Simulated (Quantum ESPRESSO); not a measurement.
# Bands by layer and vacuum level of the (311) face of fcc Al (9-atom slab), part 7 of 9

Wanted: the bands by layer, the work function or ionisation potential, and valence spectra of the (311) face of fcc Al (9-atom slab).

Quantum ESPRESSO 7.5; DFT, PBEsol, plane waves, ultrasoft GBRV pseudopotentials, scalar-relativistic.

So far, work function, upper face (eV): step 5 (planar potential and vacuum level) 4.36.

## Step 9: Maps in the surface zone

The bands are solved at chosen points on the fixed potential, and their plane-wave coefficients give each state's share by layer.

The input, bands.in:

```
&control
  calculation = 'bands'
  prefix = 'pes'
  outdir = './tmp'
  pseudo_dir = './pp'
  verbosity = 'high'
/
&system
  ibrav = 0
  nat = 9
  ntyp = 1
  ecutwfc = 40.0
  ecutrho = 200.0
  occupations = 'smearing'
  nbnd = 23
  smearing = 'fd'
  degauss = 0.00367
/
&electrons
  conv_thr = 9e-09
  mixing_beta = 0.3
  electron_maxstep = 120
  mixing_mode = 'local-TF'
  diago_full_acc = .true.
/
ATOMIC_SPECIES
Al 26.9815 al_pbesol_v1.uspp.F.UPF
CELL_PARAMETERS angstrom
 2.863506460 0.000000000 0.000000000
 -4.295259700 4.748587130 0.000000000
 0.000000000 0.000000000 25.768024610
ATOMIC_POSITIONS crystal
Al 0.637243520 0.758162350 0.687110760
Al 0.454201050 0.302800700 0.644564870
Al 0.272228070 0.848152050 0.593479260
Al 0.090909090 0.393939390 0.547384430
Al 0.909090910 0.939393940 0.500000000
Al 0.727272730 0.484848480 0.452615570
Al 0.545948820 0.030632550 0.406520710
Al 0.363981570 0.575987710 0.355435160
Al 0.180941950 0.120627960 0.312889340
K_POINTS crystal
81
 0.16417060 -0.13232180 0.00000000 1
 0.26864930 -0.28903980 0.00000000 1
 0.37312800 -0.44575780 0.00000000 1
 0.47760660 0.39752420 0.00000000 1
 -0.41791470 0.24080610 0.00000000 1
 -0.31343600 0.08408810 0.00000000 1
 ! [... 73 more points ...]
 -0.10447870 0.15671800 0.00000000 1
 0.00000000 0.00000000 0.00000000 1
```

The run is started by

```
> OMP_NUM_THREADS=1 mpirun -n 8 pw.x -nk 8 -in bands.in > bands.out
```

What it wrote:

```text
[banner, memory and clock lines left out]
Program PWSCF v.7.5 starts

          URL

     Atomic positions and unit cell read from directory:
     ./tmp/pes.save/

     Message from routine setup:
     using ibrav=0 with symmetry is DISCOURAGED, use correct ibrav instead

     G-vector sticks info

     bravais-lattice index     =            0
     lattice parameter (alat)  =       5.4112  a.u.
     unit-cell volume          =    2364.5054 (a.u.)^3
     number of atoms/cell      =            9
     number of atomic types    =            1
     number of electrons       =        27.00
     number of Kohn-Sham states=           23
     kinetic-energy cutoff     =      40.0000  Ry
     charge density cutoff     =     200.0000  Ry
     Exchange-correlation= SLA  PW   PSX  PSC
                           (   1   4  10   8   0   0   0)

     celldm(1)=   5.411243  celldm(2)=   0.000000  celldm(3)=   0.000000
     celldm(4)=   0.000000  celldm(5)=   0.000000  celldm(6)=   0.000000

     crystal axes: (cart. coord. in units of alat)
               a(1) = (   1.000000   0.000000   0.000000 )
               a(2) = (  -1.500000   1.658312   0.000000 )
               a(3) = (   0.000000   0.000000   8.998766 )

     reciprocal axes: (cart. coord. in units 2 pi/alat)
               b(1) = (  1.000000  0.904534 -0.000000 )
               b(2) = (  0.000000  0.603023  0.000000 )
               b(3) = (  0.000000 -0.000000  0.111126 )

     PseudoPot. # 1 for Al read from file:
     ./pp/al_pbesol_v1.uspp.F.UPF
     Pseudo is Ultrasoft + core correction, Zval =  3.0
     Generated by new atomic code, or converted to UPF format
     Using radial grid of  893 points,  3 beta functions with:
                l(1) =   0
                l(2) =   1
                l(3) =   2
     Q(r) pseudized with  8 coefficients,  rinner =    0.900   0.900   0.900
                                                       0.900   0.900

     atomic species   valence    mass     pseudopotential
     Al                3.00    26.98150     Al( 1.00)

      2 Sym. Ops. (no inversion) found

                                    s                        frac. trans.

      isym =  1     identity

 cryst.   s( 1) = (     1          0          0      )
                  (     0          1          0      )
                  (     0          0          1      )

 cart.    s( 1) = (  1.0000000  0.0000000  0.0000000 )
                  (  0.0000000  1.0000000  0.0000000 )
                  (  0.0000000  0.0000000  1.0000000 )

      isym =  2     inv. 180 deg rotation - cart. axis [1,0,0]

 cryst.   s( 2) = (    -1          0          0      )
                  (     3          1          0      )
                  (     0          0          1      )

 cart.    s( 2) = ( -1.0000000 -0.0000000  0.0000000 )
                  (  0.0000000  1.0000000  0.0000000 )
                  (  0.0000000  0.0000000  1.0000000 )

   Cartesian axes

     site n.     atom                  positions (alat units)
         1        Al     tau(   1) = (  -0.5000000   1.2572697   6.1831490  )
         2        Al     tau(   2) = (  -0.0000000   0.5021380   5.8002884  )
         3        Al     tau(   3) = (  -1.0000000   1.4065007   5.3405810  )
         4        Al     tau(   4) = (  -0.5000000   0.6532744   4.9257844  )
         5        Al     tau(   5) = (  -0.5000000   1.5578082   4.4993830  )
         6        Al     tau(   6) = (   0.0000000   0.8040301   4.0729816  )
         7        Al     tau(   7) = (   0.5000000   0.0507983   3.6581847  )
         8        Al     tau(   8) = (  -0.5000000   0.9551673   3.1984778  )
         9        Al     tau(   9) = (   0.0000000   0.2000388   2.8156180  )

   Crystallographic axes

     site n.     atom                  positions (cryst. coord.)
         1        Al     tau(   1) = (  0.6372435  0.7581624  0.6871108  )
         2        Al     tau(   2) = (  0.4542011  0.3028007  0.6445649  )
         3        Al     tau(   3) = (  0.2722281  0.8481521  0.5934793  )
         4        Al     tau(   4) = (  0.0909091  0.3939394  0.5473844  )
         5        Al     tau(   5) = (  0.9090909  0.9393939  0.5000000  )
         6        Al     tau(   6) = (  0.7272727  0.4848485  0.4526156  )
         7        Al     tau(   7) = (  0.5459488  0.0306326  0.4065207  )
         8        Al     tau(   8) = (  0.3639816  0.5759877  0.3554352  )
         9        Al     tau(   9) = (  0.1809420  0.1206280  0.3128893  )

     number of k points=    81  Fermi-Dirac smearing, width (Ry)=  0.0037
                       cart. coord. in units 2pi/alat
        k(    1) = (   0.1641706   0.0687049   0.0000000), wk =   0.0246914
        k(    2) = (   0.2686493   0.0687049   0.0000000), wk =   0.0246914
        k(    3) = (   0.3731280   0.0687049   0.0000000), wk =   0.0246914
        k(    4) = (   0.4776066   0.6717277   0.0000000), wk =   0.0246914
        k(    5) = (  -0.4179147  -0.2328066   0.0000000), wk =   0.0246914
        k(    6) = (  -0.3134360  -0.2328066   0.0000000), wk =   0.0246914
        k(    7) = (  -0.2089573  -0.2328065   0.0000000), wk =   0.0246914
        k(    8) = (  -0.1044787  -0.2328066   0.0000000), wk =   0.0246914
        k(    9) = (   0.0000000  -0.2328066   0.0000000), wk =   0.0246914
        k(   10) = (   0.1641706   0.1731835   0.0000000), wk =   0.0246914
        k(   11) = (   0.2686493   0.1731835   0.0000000), wk =   0.0246914
        k(   12) = (   0.3731280   0.1731836   0.0000000), wk =   0.0246914
        k(   13) = (   0.4776066   0.1731835   0.0000000), wk =   0.0246914
        k(   14) = (  -0.4179147  -0.1283279   0.0000000), wk =   0.0246914
        k(   15) = (  -0.3134360  -0.1283278   0.0000000), wk =   0.0246914
        k(   16) = (  -0.2089573  -0.1283278   0.0000000), wk =   0.0246914
[...]
cryst. coord.
[...]
k(   74) = (   0.2686493   0.0970261   0.0000000), wk =   0.0246914
        k(   75) = (   0.3731280  -0.0596920   0.0000000), wk =   0.0246914
        k(   76) = (   0.4776066  -0.2164100   0.0000000), wk =   0.0246914
        k(   77) = (  -0.4179147  -0.3731280   0.0000000), wk =   0.0246914
        k(   78) = (  -0.3134360   0.4701540   0.0000000), wk =   0.0246914
        k(   79) = (  -0.2089573   0.3134360   0.0000000), wk =   0.0246914
        k(   80) = (  -0.1044787   0.1567180   0.0000000), wk =   0.0246914
        k(   81) = (   0.0000000   0.0000000   0.0000000), wk =   0.0246914

     Dense  grid:   112915 G-vectors     FFT dimensions: (  25,  60, 225)

     Smooth grid:    80763 G-vectors     FFT dimensions: (  24,  50, 200)

     Dynamical RAM for                 wfc:       3.54 MB

[...]
-0.8864  -0.6433  -0.2025   0.0929   0.3748   1.0977   1.1987   1.5355
     1.8271   2.2527   2.4418   2.8793   2.9568   3.5869   3.9783

          k = 0.3731 0.0687 0.0000 ( 10093 PWs)   bands (ev):

    -7.3705  -6.5388  -5.3116  -3.6505  -2.5068  -2.1359  -1.8677  -1.5666
    -1.2751  -0.9255  -0.3893  -0.2236   0.3169   0.4878   0.5014   1.1010
     1.3552   1.5129   1.9852   2.3231   2.5517   2.9735   3.5231

          k = 0.4776 0.6717 0.0000 ( 10044 PWs)   bands (ev):

    -5.8017  -4.9783  -4.1694  -3.7602  -3.3701  -2.7503  -2.3193  -2.0807
    -1.8829  -1.2204  -0.7792  -0.2914  -0.1728   0.2033   0.8227   1.1529
     1.7032   1.9318   2.2605   2.6794   2.9014   2.9628   3.6972

          k =-0.4179-0.2328 0.0000 ( 10030 PWs)   bands (ev):

    -5.8766  -5.0700  -4.4183  -3.9567  -3.8658  -3.5058  -3.0534  -2.6214
    -1.9707  -1.8308  -0.9449  -0.2414   0.1225   0.9539   1.2892   1.6327
     1.8671   2.1692   2.8723   3.1688   3.7551   4.0758   4.5263

          k =-0.3134-0.2328 0.0000 ( 10086 PWs)   bands (ev):

    -7.2237  -6.4097  -5.7463  -5.2745  -4.8254  -3.9251  -3.2494  -2.2117
    -1.6130  -1.1658  -0.7831  -0.1085   0.3694   0.6860   1.7752   1.9460
     3.3288   3.4202   3.6041   3.9664   4.2666   4.3454   4.9354

          k =-0.2090-0.2328 0.0000 ( 10111 PWs)   bands (ev):

    -8.1939  -7.3755  -6.7057  -6.2326  -5.7798  -4.8725  -4.1946  -3.1439
    -2.0948  -1.0522  -0.2296   0.8899   0.9831   1.7198   2.4306   2.6664
     3.1665   3.2994   3.9569   4.5717   4.6846   5.0838   5.6486

          k =-0.1045-0.2328 0.0000 ( 10119 PWs)   bands (ev):

    -8.7791  -7.9581  -7.2849  -6.8110  -6.3564  -5.4453  -4.7667  -3.7126
    -2.6546  -1.6106  -0.7797   0.3577   1.9172   2.3307   2.6995   3.1032
     3.7718   4.1111   4.4199   4.8375   5.2143   5.6853   5.7283

          k = 0.0000-0.2328 0.0000 ( 10114 PWs)   bands (ev):

[...]
3.9067   4.1371   4.9067   5.5044   5.7472   6.1635   6.2623

          k = 0.1642 0.1732 0.0000 ( 10125 PWs)   bands (ev):

[...]
3.0180   3.1453   3.5717   4.3737   4.6567   4.9650   5.3395

          k = 0.2686 0.1732 0.0000 ( 10097 PWs)   bands (ev):

[...]
2.7748   3.1630   3.3281   3.4594   3.7332   4.0248   4.3097

          k = 0.3731 0.1732 0.0000 ( 10065 PWs)   bands (ev):

[...]
1.9466   2.6285   2.7557   2.9089   3.3474   3.9354   4.3618

          k = 0.4776 0.1732 0.0000 ( 10038 PWs)   bands (ev):

[...]
1.4249   2.2076   2.5820   2.8010   3.3608   3.9818   4.3270

          k =-0.4179-0.1283 0.0000 ( 10058 PWs)   bands (ev):

[...]
1.5135   1.9260   2.5875   2.8079   3.0914   3.4814   3.5210

          k =-0.3134-0.1283 0.0000 ( 10102 PWs)   bands (ev):

[...]
2.0110   2.1640   2.5201   2.6202   3.3587   3.4954   3.9245

          k =-0.2090-0.1283 0.0000 ( 10129 PWs)   bands (ev):

[...]
2.6459   3.0090   3.3115   3.4998   4.2026   4.3355   4.9778

          k =-0.1045-0.1283 0.0000 ( 10163 PWs)   bands (ev):

[...]
k = 0.0000-0.1283 0.0000 ( 10150 PWs)   bands (ev):

[...]
k = 0.1642 0.2777 0.0000 ( 10093 PWs)   bands (ev):

[...]
k = 0.2686 0.2777 0.0000 ( 10096 PWs)   bands (ev):

[...]
k = 0.3731 0.2777 0.0000 ( 10051 PWs)   bands (ev):

[...]
k = 0.4776 0.2777 0.0000 ( 10018 PWs)   bands (ev):

[...]
k =-0.4179-0.6269 0.0000 ( 10080 PWs)   bands (ev):

[...]
k =-0.3134-0.0238 0.0000 ( 10116 PWs)   bands (ev):

[...]
k =-0.2090-0.0238 0.0000 ( 10138 PWs)   bands (ev):

[...]
k =-0.1045-0.0238 0.0000 ( 10144 PWs)   bands (ev):

[...]
k = 0.0000-0.0238 0.0000 ( 10168 PWs)   bands (ev):

[...]
k = 0.1642 0.3821 0.0000 ( 10110 PWs)   bands (ev):

[...]
k = 0.2686 0.3821 0.0000 ( 10098 PWs)   bands (ev):

[...]
k = 0.3731 0.3821 0.0000 ( 10057 PWs)   bands (ev):

[...]
k = 0.4776 0.3821 0.0000 ( 10039 PWs)   bands (ev):

[...]
k =-0.4179-0.5224 0.0000 ( 10069 PWs)   bands (ev):

[...]
k =-0.3134-0.5224 0.0000 ( 10097 PWs)   bands (ev):

[...]
k =-0.2090 0.0806 0.0000 ( 10136 PWs)   bands (ev):

[...]
k =-0.1045 0.0806 0.0000 ( 10164 PWs)   bands (ev):

[...]
k = 0.1642-0.1164 0.0000 ( 10144 PWs)   bands (ev):

[...]
k =-0.4179-0.4179 0.0000 ( 10046 PWs)   bands (ev):

[...]
k =-0.3134-0.4179 0.0000 ( 10063 PWs)   bands (ev):

[...]
k =-0.1045 0.1851 0.0000 ( 10143 PWs)   bands (ev):

[...]
k = 0.1642-0.0119 0.0000 ( 10157 PWs)   bands (ev):

[...]
k = 0.2686-0.0119 0.0000 ( 10113 PWs)   bands (ev):

[...]
k =-0.1045-0.2090 0.0000 ( 10114 PWs)   bands (ev):

[...]
k = 0.0000-0.2090 0.0000 ( 10140 PWs)   bands (ev):

[...]
k = 0.2686 0.1970 0.0000 ( 10076 PWs)   bands (ev):

[...]
k = 0.3731 0.1970 0.0000 ( 10069 PWs)   bands (ev):

[...]
k = 0.4776 0.1970 0.0000 ( 10042 PWs)   bands (ev):

[...]
k =-0.4179-0.1045 0.0000 ( 10067 PWs)   bands (ev):

[...]
k =-0.3134-0.1045 0.0000 ( 10115 PWs)   bands (ev):

[...]
k =-0.2090-0.1045 0.0000 ( 10129 PWs)   bands (ev):

[...]
k =-0.1045-0.1045 0.0000 ( 10155 PWs)   bands (ev):

[...]
k = 0.0000-0.1045 0.0000 ( 10144 PWs)   bands (ev):

[...]
k = 0.1642 0.3015 0.0000 ( 10106 PWs)   bands (ev):

[...]
k = 0.2686 0.3015 0.0000 ( 10112 PWs)   bands (ev):

[...]
3.1029   3.4594   4.6678   5.3300   5.5492   5.6303   5.6528

          k = 0.3731 0.3015 0.0000 ( 10060 PWs)   bands (ev):

[...]
2.5531   3.1821   3.4799   3.9494   4.2381   4.3298   4.3318

          k = 0.4776 0.3015 0.0000 ( 10015 PWs)   bands (ev):

[...]
1.5831   2.2198   2.2470   2.4452   2.8729   3.1474   3.6570

          k =-0.4179-0.6030 0.0000 ( 10073 PWs)   bands (ev):

[...]
1.1442   1.5156   1.7885   1.9350   2.8521   3.1391   3.2206

          k =-0.3134-0.0000 0.0000 ( 10115 PWs)   bands (ev):

    -8.1834  -7.3475  -6.1126  -4.4362  -2.4445  -1.9505  -1.8194  -1.1551
    -1.0233  -0.6038  -0.4450  -0.0745   0.3223   0.5129   0.7776   0.9936
     1.6385   1.7205   1.8919   2.1260   2.3521   3.3324   3.6661

          k =-0.2090 0.0000 0.0000 ( 10137 PWs)   bands (ev):

    -9.1600  -8.3200  -7.0784  -5.3931  -3.3861  -2.8521  -2.7125  -1.9650
    -1.8793  -1.4556  -0.8218  -0.4250   0.6795   0.7466   1.1250   2.3823
     2.4063   2.8506   3.2023   3.2544   3.6420   4.0963   4.3436

          k =-0.1045-0.0000 0.0000 ( 10155 PWs)   bands (ev):

    -9.7488  -8.9063  -7.6609  -5.9708  -3.9572  -3.4036  -3.2707  -2.5111
    -2.4315  -2.0145  -1.3436  -0.9673   0.1258   0.2765   0.6458   2.0428
     2.5368   3.2715   4.4679   4.6192   4.8614   5.4398   5.5055

          k = 0.0000 0.0000 0.0000 ( 10165 PWs)   bands (ev):

    -9.9455  -9.1022  -7.8556  -6.1639  -4.1483  -3.5884  -3.4588  -2.6960
    -2.6174  -2.2022  -1.5237  -1.1509  -0.0602   0.1023   0.4700   1.8703
     2.3866   3.1128   4.2984   4.5058   4.7169   5.2657   5.3710

     XML data file, pseudopotentials, collected wavefunctions

                                        0.00s GPU  (     683 calls)
```

Run time: 52 s. Hardware: 8 MPI ranks of Arm Neoverse V2, shared host; 7 min of CPU time.

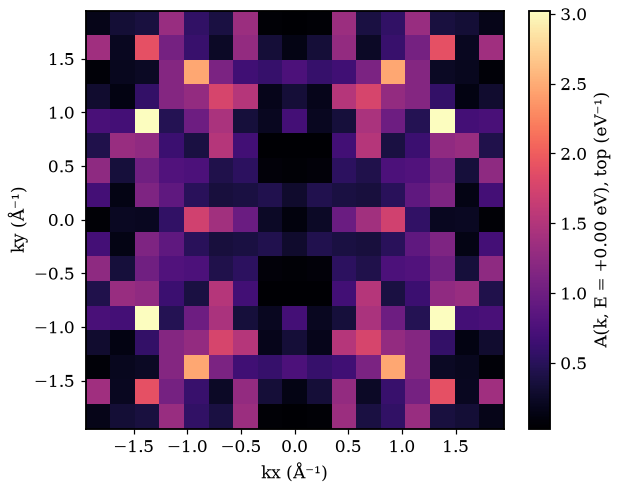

A(k, E = +0.00 eV), top over kx and ky. Zero: Fermi level; centre [0, 0, 0]; axes [1, 0, 0], [0, 1, 0].

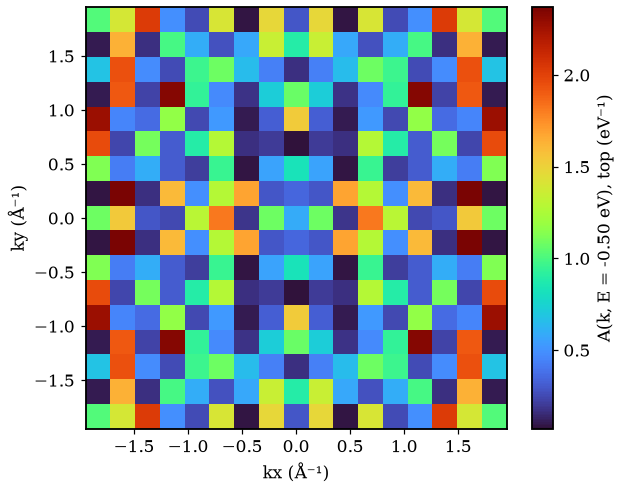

A(k, E = -0.50 eV), top over kx and ky. Zero: Fermi level; centre [0, 0, 0]; axes [1, 0, 0], [0, 1, 0].

Levels are drawn here with a half width of 0.08 eV, so heights of A(k,E) don't compare between steps with other widths.

In the map at +0.00 eV the intensity peaks 1.65 Å⁻¹ from the map's centre (the map runs past the first zone), and 33 % of the points pass 30 % of that peak; the grid step of 0.23 Å⁻¹ is coarse against sharp contours.

(Continued in part 8 of 9.)

[Logs are printed without paths, hosts, clocks, repeated set-up lines and the standing remarks that a program may print on its own settings, such as how far it seeks lower states.]

[Hosts, paths, dates, database ids (printed as entryN), source tags and the programs' standing remarks are cut or masked in the printed files.]

[Maps of the electrostatic potential energy from the unnamed code leave out the sawtooth potential of an applied field or a dipole correction, so their vacuum need not be flat; work functions include it.]
